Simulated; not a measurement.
# NaI (Fm-3m): H_i (bond centre, by I), q = −1

Wanted: the geometry of H_i (bond centre, by I) at charge −1 in NaI (Fm-3m), and the states that it brings. We take a cell of 54 host atoms with 1 H put in.

Program: an electronic-structure code. Level of theory: plane-wave PAW DFT, PBEsol; relaxation and single points of a defect supercell at fixed charge in a uniform background. Results are calculated unless marked as measured.

### Step 1. Starting point

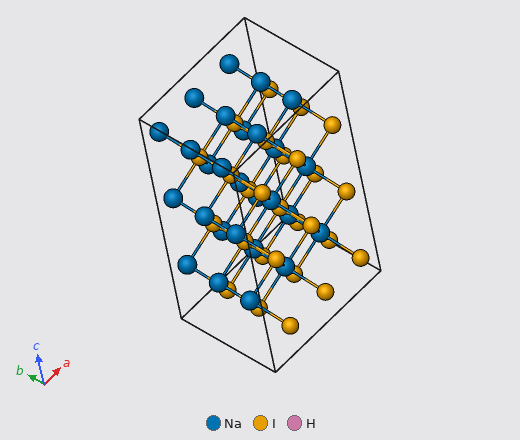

Start, viewed slightly off an axis; sodium blue, iodine orange, hydrogen pink. H lies hidden behind other atoms in this view.

The cell holds 55 atoms: 27 Na, 27 I and 1 H. Its edges and angles: a = 13.582 Å, b = 13.582 Å, c = 13.582 Å, α = 60.0°, β = 60.0°, γ = 60.0°. It derives from NaI (space group Fm-3m). Nearest the centre at fractional (0.417, 0.583, 0.583): H55 at 0.00 Å, I28 at 1.59 Å, Na35 at 1.61 Å, Na51 at 3.58 Å, Na47 at 3.58 Å, Na29 at 3.58 Å, Na33 at 3.58 Å, I16 at 3.58 Å. The cell carries charge −1.

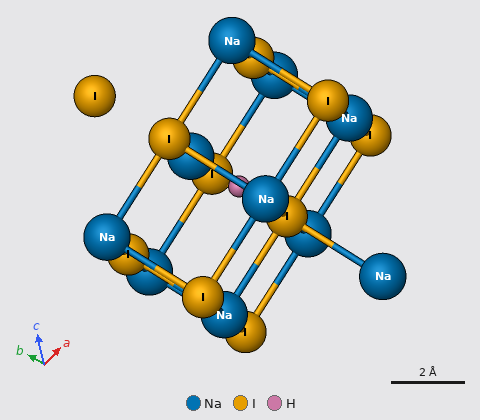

The atoms within 5 Å of the centre. Bonds to atoms that aren't drawn are left out.

Structure file:

```xyz
55
Lattice="0.0000 9.6039 9.6039 9.6039 0.0000 9.6039 9.6039 9.6039 0.0000" Properties=species:S:1:pos:R:3 pbc="T T T"
Na    0.0000    0.0000    0.0000
I     3.2013    3.2013    3.2013
Na    3.2013    3.2013    0.0000
I     6.4026    6.4026    3.2013
Na    6.4026    6.4026    0.0000
I     9.6039    9.6039    3.2013
Na    3.2013    0.0000    3.2013
I     6.4026    3.2013    6.4026
Na    6.4026    3.2013    3.2013
I     9.6039    6.4026    6.4026
Na    9.6039    6.4026    3.2013
I    12.8052    9.6039    6.4026
Na    6.4026    0.0000    6.4026
I     9.6039    3.2013    9.6039
Na    9.6039    3.2013    6.4026
I    12.8052    6.4026    9.6039
Na   12.8052    6.4026    6.4026
I    16.0065    9.6039    9.6039
Na    0.0000    3.2013    3.2013
I     3.2013    6.4026    6.4026
Na    3.2013    6.4026    3.2013
I     6.4026    9.6039    6.4026
Na    6.4026    9.6039    3.2013
I     9.6039   12.8052    6.4026
Na    3.2013    3.2013    6.4026
I     6.4026    6.4026    9.6039
Na    6.4026    6.4026    6.4026
I     9.6039    9.6039    9.6039
Na    9.6039    9.6039    6.4026
I    12.8052   12.8052    9.6039
Na    6.4026    3.2013    9.6039
I     9.6039    6.4026   12.8052
Na    9.6039    6.4026    9.6039
I    12.8052    9.6039   12.8052
Na   12.8052    9.6039    9.6039
I    16.0065   12.8052   12.8052
Na    0.0000    6.4026    6.4026
I     3.2013    9.6039    9.6039
Na    3.2013    9.6039    6.4026
I     6.4026   12.8052    9.6039
Na    6.4026   12.8052    6.4026
I     9.6039   16.0065    9.6039
Na    3.2013    6.4026    9.6039
I     6.4026    9.6039   12.8052
Na    6.4026    9.6039    9.6039
I     9.6039   12.8052   12.8052
Na    9.6039   12.8052    9.6039
I    12.8052   16.0065   12.8052
Na    6.4026    6.4026   12.8052
I     9.6039    9.6039   16.0065
Na    9.6039    9.6039   12.8052
I    12.8052   12.8052   16.0065
Na   12.8052   12.8052   12.8052
I    16.0065   16.0065   16.0065
H    11.1953    9.6039    9.6039
```

Known beforehand: the electronic dielectric constant, 3.48, and the static one, 7.34, from a response run on this crystal (DFPT, PBEsol) at that run's own cell.

The cell's shortest repeat is 13.6 Å.

### Step 2. Geometry, PBEsol

Each atom starts 0.05 Å or so off its site in a random direction: a symmetric start keeps its symmetry, and would miss off-centre moves and Jahn–Teller distortions. Forces are taken at one point at (¼, ¼, ¼). The cell holds 1 electron more than the neutral one, with a uniform background that keeps it neutral on the whole.

Input file qm1.relax/input.yaml:

```yaml
crystal:
  lattice:
    - [0.0, 3.20130261, 3.20130261]
    - [3.20130261, 0.0, 3.20130261]
    - [3.20130261, 3.20130261, 0.0]
  atoms:
    - { symbol: Na, position: [0.0, 0.0, 0.0] }
    - { symbol: I, position: [0.5, 0.5, 0.5] }
  supercell: [3, 3, 3]
  defects:
    - { interstitial: { symbol: H, position: [0.41715, 0.58285, 0.58285] } }
total_charge: -1
basis:
  ecutwfc: 420
  xc_grid: 2
hamiltonian:
  xc: pbesol
  pseudopotentials: { kind: paw, paw: { folder: soft_1 }, xc_functional: pbe }
kpoints:
  mp_grid: { grid: [1, 1, 1], shift: [0.25, 0.25, 0.25] }
scf:
  occupations: { method: fixed }
  max_iter: 80
output:
  forces: true
  charged_corrections: { epsilon: 3.48, static_epsilon: 7.34 }
relax:
  f_tol: 0.02
  max_steps: 80
  random_displacement: { amplitude: 0.05, seed: 871 }
checkpoint:
  write: "../qm1.relax.run"
  compress: false
  write_wavefunctions: true
  write_every: 100000
```

Run with:

```
dft run input.yaml --threads 4 --pin off --max-ram 15073MiB --backend cpu --events-out ev --progress --plain --runs-dir out
```

Numbers of over 12 decimals in the logs are rounded to 6 here.

Output:

```text
[... repeated set-up lines and file paths are left out, and long positions are rounded to six places ...]
Engine: dft, aarch64-unknown-linux-gnu
Pseudopotentials: kind: paw
Pseudopotential: Na, paw, valence charge 9, recommended cutoff 420 eV (normal), soft_1/Na.paw
Pseudopotential: I, paw, valence charge 17, recommended cutoff 420 eV (normal), soft_1/I.paw
Pseudopotential: H, paw, valence charge 1, recommended cutoff 420 eV (normal), soft_1/H.paw
Functional definition: PBEsol
  exchange = pbesol_x
  correlation = pbesol_c
Crystal: 55 atoms, lattice volume = 1771.634 Å³
Basis set: ecut = 420 eV, 34621 PW (Γ), exchange–correlation on 192×192×192 points (8 copies of the dense FFT grid, shifted against one another)
Bands: 423, of which v1, the nominal top of the filled ones, is band 352 counted from 1 (351 counted from 0)
Symmetry: 1 space group operations
k-points: 1
Non-local potential: Na, projectors of the file, l = 0: 3, l = 1: 2, l = 2: 1
Non-local potential: I, projectors of the file, l = 0: 2, l = 1: 2, l = 2: 2, l = 3: 1
Non-local potential: H, projectors of the file, l = 0: 2, l = 1: 1
PAW form: soft (Blöchl's): semilocal exchange-correlation on the pseudo side does not see the compensation charge
PAW frozen core: Na, regenerated for the run's functional, and the local potential with it (the file was generated under x = pbe(κ = 0.804, μ = 0.219515), c = pbe(β = 0.066725))
PAW frozen core: I, regenerated for the run's functional, and the local potential with it (the file was generated under x = pbe(κ = 0.804, μ = 0.219515), c = pbe(β = 0.066725))
PAW one-centre angular grid: Na, 110 points (default); XC on 64 Gauss nodes
PAW one-centre angular grid: I, 590 points (default); XC on 64 Gauss nodes
PAW one-centre angular grid: H, 110 points (default); XC on 64 Gauss nodes
Initial density: superposition of atomic densities (chi_scale 0.1, normalization cell, long waves kept (reshape's long-wave potential 0.03 eV rms))
Initial wavefunctions: pseudopotential atomic-orbital guess
Functional: x = pbesol(κ = 0.804, μ = 0.123457), c = pbesol(β = 0.046)
SCF iter   1: F=—  HF=-240627.624127 eV  |F-HF|=—  |Δ(HF+E_count)|=         —  Δρ=6.05e-2  dr2=6.73e1  ethr=3.10e-3  ⟨swp⟩=4.0  Hψ=1216  notcnv=0  defer=67
preconditioner: auto → Resta (q_TF=auto, 2.339 Å⁻¹)  ε∞=3.7  [insulator: Δε(μ)=0.528 eV  Ē_g=6.832 eV  n_scr=386 (ndim 8)  ℏωp=11.3 eV  f_vac=0.003  ε∞_Penn≈3.7]
SCF iter   2: F=—  HF=-240600.591288 eV  |F-HF|=—  |Δ(HF+E_count)|=    2.70e1  Δρ=2.11e-2  dr2=1.23e1  ethr=3.10e-3  ⟨swp⟩=3.0  Hψ=832  notcnv=0  defer=66
SCF iter   3: F=—  HF=-240596.036657 eV  |F-HF|=—  |Δ(HF+E_count)|=    4.55e0  Δρ=8.54e-3  dr2=3.43e0  ethr=1.75e-3  ⟨swp⟩=3.0  Hψ=672  notcnv=0  defer=67
SCF iter   4: F=—  HF=-240595.497667 eV  |F-HF|=—  |Δ(HF+E_count)|=   5.39e-1  Δρ=5.41e-3  dr2=1.49e0  ethr=4.88e-4  ⟨swp⟩=3.0  Hψ=756  notcnv=0  defer=69
SCF iter   5: F=—  HF=-240595.351228 eV  |F-HF|=—  |Δ(HF+E_count)|=   1.46e-1  Δρ=1.90e-3  dr2=1.11e-1  ethr=2.11e-4  ⟨swp⟩=3.0  Hψ=555  notcnv=0  defer=69
SCF iter   6: F=—  HF=-240595.333065 eV  |F-HF|=—  |Δ(HF+E_count)|=   1.82e-2  Δρ=9.35e-4  dr2=2.54e-2  ethr=1.58e-5  ⟨swp⟩=4.0  Hψ=472  notcnv=0  defer=69
SCF iter   7: F=—  HF=-240595.329501 eV  |F-HF|=—  |Δ(HF+E_count)|=   3.56e-3  Δρ=2.95e-4  dr2=3.66e-3  ethr=3.61e-6  ⟨swp⟩=2.0  Hψ=685  notcnv=0  defer=69
SCF iter   8: F=—  HF=-240595.327847 eV  |F-HF|=—  |Δ(HF+E_count)|=   1.65e-3  Δρ=6.10e-5  dr2=1.36e-4  ethr=5.20e-7  ⟨swp⟩=2.0  Hψ=505  notcnv=0  defer=69
SCF iter   9: F=—  HF=-240595.327896 eV  |F-HF|=—  |Δ(HF+E_count)|=   4.94e-5  Δρ=3.69e-5  dr2=9.03e-5  ethr=1.93e-8  ⟨swp⟩=3.0  Hψ=684  notcnv=0  defer=69
SCF iter  10: F=-240595.327889 eV  HF=-240595.327893 eV  |F-HF|=4.17e-6  |Δ(HF+E_count)|=   3.14e-6  Δρ=9.76e-6  dr2=5.93e-6  ethr=1.42e-9  ⟨swp⟩=3.0  Hψ=1453  notcnv=0
SCF 1 converged in 10 iterations: F = -240595.327889 eV  dr2 = 5.93e-6
  greatest PAW one-centre occupation: 0.999 electrons in one spin orbital (limit 2), on the Na atom at site 34 (counted from 0), in its partial waves of l = 0
relax step   1: F+E_penalty+E_count = -240595.32788900 eV  Δ(F+E_penalty+E_count) = +0.000e0 eV  max|allowed force component| = 4.112e0 eV/Å  Δτ_max = 0.0000 Å  (10 SCF iters, dr2 threshold 1.00e-5 eV, accepted)
[... the SCF cycles and remarks between the steps are left out from here to the last step ...]
relax step   2: F+E_penalty+E_count = -240596.47060800 eV  Δ(F+E_penalty+E_count) = -1.143e0 eV  max|allowed force component| = 2.253e0 eV/Å  Δτ_max = 0.1951 Å  (7 SCF iters, dr2 threshold 1.00e-4 eV, accepted)
relax step   3: F+E_penalty+E_count = -240597.06926773 eV  Δ(F+E_penalty+E_count) = -5.987e-1 eV  max|allowed force component| = 1.100e0 eV/Å  Δτ_max = 0.1997 Å  (5 SCF iters, dr2 threshold 1.00e-4 eV, accepted)
relax step   4: F+E_penalty+E_count = -240597.46259409 eV  Δ(F+E_penalty+E_count) = -3.933e-1 eV  max|allowed force component| = 3.662e-1 eV/Å  Δτ_max = 0.1948 Å  (5 SCF iters, dr2 threshold 1.00e-4 eV, accepted)
relax step   5: F+E_penalty+E_count = -240597.64545285 eV  Δ(F+E_penalty+E_count) = -1.829e-1 eV  max|allowed force component| = 1.937e-1 eV/Å  Δτ_max = 0.2000 Å  (6 SCF iters, dr2 threshold 1.49e-5 eV, accepted)
relax step   6: F+E_penalty+E_count = -240597.78003165 eV  Δ(F+E_penalty+E_count) = -1.346e-1 eV  max|allowed force component| = 2.546e-1 eV/Å  Δτ_max = 0.1973 Å  (6 SCF iters, dr2 threshold 4.16e-6 eV, accepted)
relax step   7: F+E_penalty+E_count = -240597.91317868 eV  Δ(F+E_penalty+E_count) = -1.331e-1 eV  max|allowed force component| = 2.795e-1 eV/Å  Δτ_max = 0.1968 Å  (5 SCF iters, dr2 threshold 1.81e-5 eV, accepted)
relax step   8: F+E_penalty+E_count = -240598.05492078 eV  Δ(F+E_penalty+E_count) = -1.417e-1 eV  max|allowed force component| = 2.525e-1 eV/Å  Δτ_max = 0.1959 Å  (5 SCF iters, dr2 threshold 7.81e-5 eV, accepted)
relax step   9: F+E_penalty+E_count = -240598.22047384 eV  Δ(F+E_penalty+E_count) = -1.656e-1 eV  max|allowed force component| = 2.521e-1 eV/Å  Δτ_max = 0.1954 Å  (5 SCF iters, dr2 threshold 5.20e-5 eV, accepted)
relax step  10: F+E_penalty+E_count = -240598.36446076 eV  Δ(F+E_penalty+E_count) = -1.440e-1 eV  max|allowed force component| = 2.941e-1 eV/Å  Δτ_max = 0.1953 Å  (5 SCF iters, dr2 threshold 5.19e-5 eV, accepted)
relax step  11: F+E_penalty+E_count = -240598.47621023 eV  Δ(F+E_penalty+E_count) = -1.117e-1 eV  max|allowed force component| = 1.607e-1 eV/Å  Δτ_max = 0.1953 Å  (5 SCF iters, dr2 threshold 8.63e-5 eV, accepted)
relax step  12: F+E_penalty+E_count = -240598.55868852 eV  Δ(F+E_penalty+E_count) = -8.248e-2 eV  max|allowed force component| = 1.186e-1 eV/Å  Δτ_max = 0.2000 Å  (6 SCF iters, dr2 threshold 7.72e-6 eV, accepted)
relax step  13: F+E_penalty+E_count = -240598.65027690 eV  Δ(F+E_penalty+E_count) = -9.159e-2 eV  max|allowed force component| = 1.121e-1 eV/Å  Δτ_max = 0.1951 Å  (6 SCF iters, dr2 threshold 4.20e-6 eV, accepted)
relax step  14: F+E_penalty+E_count = -240598.73116591 eV  Δ(F+E_penalty+E_count) = -8.089e-2 eV  max|allowed force component| = 9.395e-2 eV/Å  Δτ_max = 0.1950 Å  (6 SCF iters, dr2 threshold 6.84e-6 eV, accepted)
relax step  15: F+E_penalty+E_count = -240598.79301941 eV  Δ(F+E_penalty+E_count) = -6.185e-2 eV  max|allowed force component| = 2.954e-2 eV/Å  Δτ_max = 0.2000 Å  (6 SCF iters, dr2 threshold 6.19e-6 eV, accepted)
relax step  16: F+E_penalty+E_count = -240598.79750489 eV  Δ(F+E_penalty+E_count) = -4.485e-3 eV  max|allowed force component| = 1.912e-2 eV/Å  Δτ_max = 0.0705 Å  (7 SCF iters, accepted)
SCF iter   1: F=—  HF=-240598.804405 eV  |F-HF|=—  |Δ(HF+E_count)|=         —  Δρ=9.89e-4  dr2=1.44e-2  ethr=2.47e-5  ⟨swp⟩=6.0  Hψ=781  notcnv=0  defer=69
SCF iter   2: F=—  HF=-240598.800189 eV  |F-HF|=—  |Δ(HF+E_count)|=   4.22e-3  Δρ=5.23e-4  dr2=2.98e-3  ethr=2.05e-6  ⟨swp⟩=2.0  Hψ=670  notcnv=0  defer=69
SCF iter   3: F=—  HF=-240598.799015 eV  |F-HF|=—  |Δ(HF+E_count)|=   1.17e-3  Δρ=6.99e-5  dr2=8.27e-5  ethr=4.24e-7  ⟨swp⟩=2.0  Hψ=686  notcnv=0  defer=69
SCF iter   4: F=—  HF=-240598.797531 eV  |F-HF|=—  |Δ(HF+E_count)|=   1.48e-3  Δρ=1.42e-5  dr2=4.56e-6  ethr=1.18e-8  ⟨swp⟩=2.0  Hψ=684  notcnv=0  defer=69
SCF iter   5: F=—  HF=-240598.797532 eV  |F-HF|=—  |Δ(HF+E_count)|=   7.48e-7  Δρ=4.02e-6  dr2=5.24e-7  ethr=6.47e-10  ⟨swp⟩=2.0  Hψ=683  notcnv=0  defer=69
SCF iter   6: F=-240598.797532 eV  HF=-240598.797532 eV  |F-HF|=1.16e-8  |Δ(HF+E_count)|=   4.27e-8  Δρ=9.64e-7  dr2=2.20e-8  ethr=1.42e-11  ⟨swp⟩=5.0  Hψ=1276  notcnv=0
SCF 17 converged in 6 iterations: F = -240598.797532 eV  dr2 = 2.20e-8
relax step  17: F+E_penalty+E_count = -240598.79753177 eV  Δ(F+E_penalty+E_count) = -2.688e-5 eV  max|allowed force component| = 1.699e-2 eV/Å  Δτ_max = 0.0270 Å  (6 SCF iters, accepted)
NSCF: frozen V_eff on 1 k-points
the band table was solved once a step of the walk had ended and its energy, with any forces and stress, was formed, with the checks that follow a solve (1902 applications of the Hamiltonian). They found nothing against the state; [...]
SCF converged after 6 iterations
Free energy (F): -240598.797532 eV
Harris-Foulkes:  -240598.797532 eV  (|F-HF|=1.16e-8)
Internal energy: -240598.797532 eV  (E = F + TS)
E sigma→0 (E₀):  -240598.797532 eV
Fermi energy:    4.749560 eV
--- Per-component energies (eV) ---
  E_band       = -16366.774838
  E_kinetic    = 7400.518113
  E_local      = -98455.965996  (includes V_loc(G=0)·N_el)
  E_nonlocal   = 10738.854471
  E_hartree    = 39917.270538
  E_xc         = -3898.160902
  E_vxc        = -4293.940149  (∫ρ·V_xc dr)
  E_paw        = -134697.589990  (= ΣΔE_a)
  E_vpaw       = -11590.712482  (= ΣTr[D̂ρ^β])
  E_aug_tail   = -0.066948  (compensation charges beyond the density's cutoff)
  E_ewald      = -61616.261218
  E_core_change = 12.604401  (= ΣΔE_core)
  E_smearing   = -0.000000  (= −TS)
  E_closure    = -0.000000  (closes the sum)
  E_deformation_potential = -10.524636  (in the stress; not in F)
  Σ components = -240598.797532   (vs F -240598.797532, Δ=0.00e0)
--- Forces (eV/Å), atoms counted from 1 ---
  atom   1  Na     0.00491926    -0.00065310    -0.00188515
  atom   2  I      0.00351108    -0.00158194    -0.00261469
  [... 9 atoms left out ...]
  atom  12  I     -0.00432770    -0.00029181    -0.00063715
  [... 15 atoms left out ...]
  atom  28  I     -0.01699041     0.01357508     0.01496663
  atom  29  Na     0.00114707    -0.01339119     0.00586725
  atom  30  I     -0.00570642    -0.00444238    -0.00055485
  [... 2 atoms left out ...]
  atom  33  Na     0.00218967     0.00570069    -0.01363764
  atom  34  I     -0.00605711    -0.00140381    -0.00449608
  atom  35  Na     0.00231744    -0.00679900    -0.00696578
  [... 11 atoms left out ...]
  atom  47  Na     0.00074316     0.00016068     0.00167614
  [... 3 atoms left out ...]
  atom  51  Na     0.00202740     0.00133230    -0.00417286
  [... 3 atoms left out ...]
  atom  55  H      0.00252067    -0.00048362    -0.00051556
  max |Σ_I F_I| component: 5.67e-5 eV/Å
--- Charged-cell corrections in eV (Makov–Payne, q = -1.000 e, ε = 7.340) ---
  F (periodic)     = -240598.797532  (uncorrected; the corrections below are reported, never added to it)
  E_corr1          = +0.234139  (monopole, q²α_M/2εL)
  F Makov-Payne    = -240598.563393  (F + E_corr1; no measured alignment; for a localised charge, not one spread in a band: unchecked)
  no potential alignment in this run, which stands beside a crystal: run the host's input off dft write-host-input, and read the two finished runs by dft place-levels (neither reads a slab, a wire or a sheet, whose cell leaves a vacuum)
--- Band table (eV) ---
  k-point 0: bands = ["-46.9973", "-46.9965", "-46.9964", "-46.9904", [... 415 left out ...] "11.1136", "11.1723", "11.1743", "11.2067"]
--- Relaxed structure (17 steps of the walk, 17 accepted, 0 SCFs on fresh bases) ---
  F+E_penalty+E_count = -240598.79753177 eV   max|allowed force component| = 1.699e-2 eV/Å
  atoms:
    - { symbol: Na, position: [0.012263, -0.002895, -0.003895] }
    - { symbol: I, position: [0.169386, 0.167432, 0.166515] }
    [... 9 atoms left out ...]
    - { symbol: I, position: [0.155755, 0.487266, 0.871087] }
    [... 15 atoms left out ...]
    - { symbol: I, position: [0.539312, 0.488059, 0.487000] }
    - { symbol: Na, position: [0.319321, 0.382918, 0.650916] }
    - { symbol: I, position: [0.499701, 0.502744, 0.830531] }
    [... 2 atoms left out ...]
    - { symbol: Na, position: [0.319368, 0.651697, 0.382025] }
    - { symbol: I, position: [0.499747, 0.831445, 0.501842] }
    - { symbol: Na, position: [0.320552, 0.651470, 0.650644] }
    [... 11 atoms left out ...]
    - { symbol: Na, position: [0.673516, 0.330177, 0.669903] }
    [... 3 atoms left out ...]
    - { symbol: Na, position: [0.673741, 0.670976, 0.329026] }
    [... 3 atoms left out ...]
    - { symbol: H, position: [0.253135, 0.585027, 0.584285] }
```

Run time: 8.8 min. Hardware: 4 threads of Arm Neoverse V1, shared host; peak memory 4 GiB; 34 min of CPU time.

The steps of the relaxation:

```csv
step,energy less that of the first step (eV),largest force component (eV/Å)
1,0.0000,4.1117
2,-1.1427,2.2531
3,-1.7414,1.0997
4,-2.1347,0.3662
5,-2.3176,0.1937
6,-2.4521,0.2546
7,-2.5853,0.2795
8,-2.7270,0.2525
9,-2.8926,0.2521
10,-3.0366,0.2941
11,-3.1483,0.1607
12,-3.2308,0.1186
13,-3.3224,0.1121
14,-3.4033,0.0939
15,-3.4651,0.0295
16,-3.4696,0.0191
17,-3.4696,0.0170
```

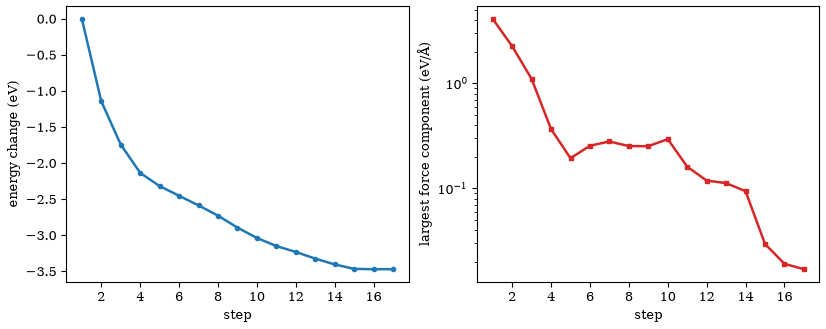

Energy and largest force along the relaxation.

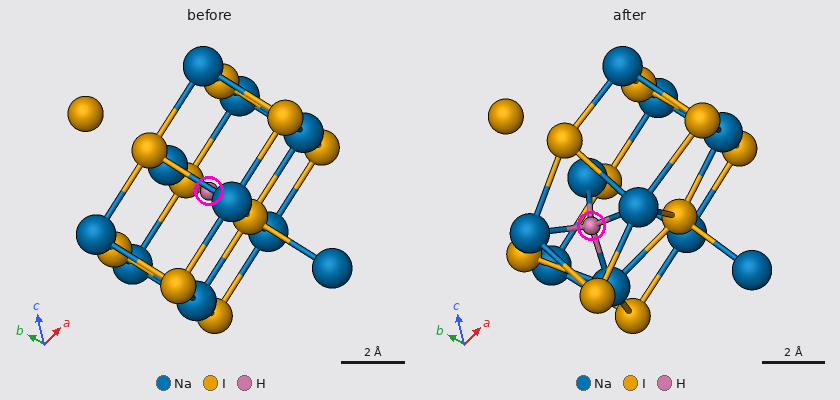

Before and after: the atoms that start within 5 Å of the centre. H55, which moves most, is ringed if it is among them. Bonds to atoms that aren't drawn are left out.

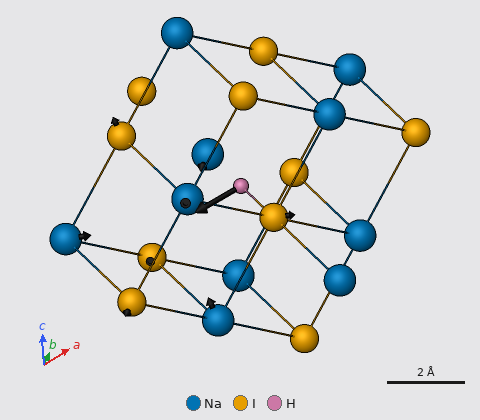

Displacements in the relaxation from the typed sites near the centre, scaled, the mean shift taken out; the longest in the cell stands for 2.20 Å. Bonds to atoms that aren't drawn are left out.

The atoms that moved most (Å, from the sites as typed, ahead of the random displacement, the mean shift of all atoms taken out):

```csv
atom,dx,dy,dz,length
H55,0.030,-1.554,-1.556,2.199
Na17,-0.301,0.349,0.348,0.578
Na33,0.319,0.341,-0.279,0.544
Na29,0.320,-0.279,0.340,0.544
Na35,-0.305,-0.269,-0.270,0.488
I28,-0.245,0.260,0.261,0.442
I12,0.235,0.265,-0.229,0.422
I16,0.234,-0.227,0.263,0.419
```

The largest force component ends at 0.0170 eV/Å, within the tolerance of 0.02 eV/Å. The energy fell by 3.47 eV, counted from the randomly displaced start.

Neighbours of H55 at the end:

```csv
atom,distance (Å)
Na35,2.220
Na17,2.237
Na29,2.241
Na33,2.243
I28,3.174
I16,3.180
I12,3.181
I10,3.225
```

(Part 1 of 2 ends here.)

[Logs are printed without paths, hosts, clocks, repeated set-up lines and the standing remarks that a program may print on its own settings, such as how far it seeks lower states.]

[Hosts, paths, dates, database ids (printed as entryN), source tags and the programs' standing remarks are cut or masked in the printed files.]

[A defect's name tells the site on which it was built; relaxed atoms can leave that site.]

[For some hosts the program warned that the k-mesh of the response run may be too coarse for force constants and the static dielectric constant; such warnings are not shown here.]
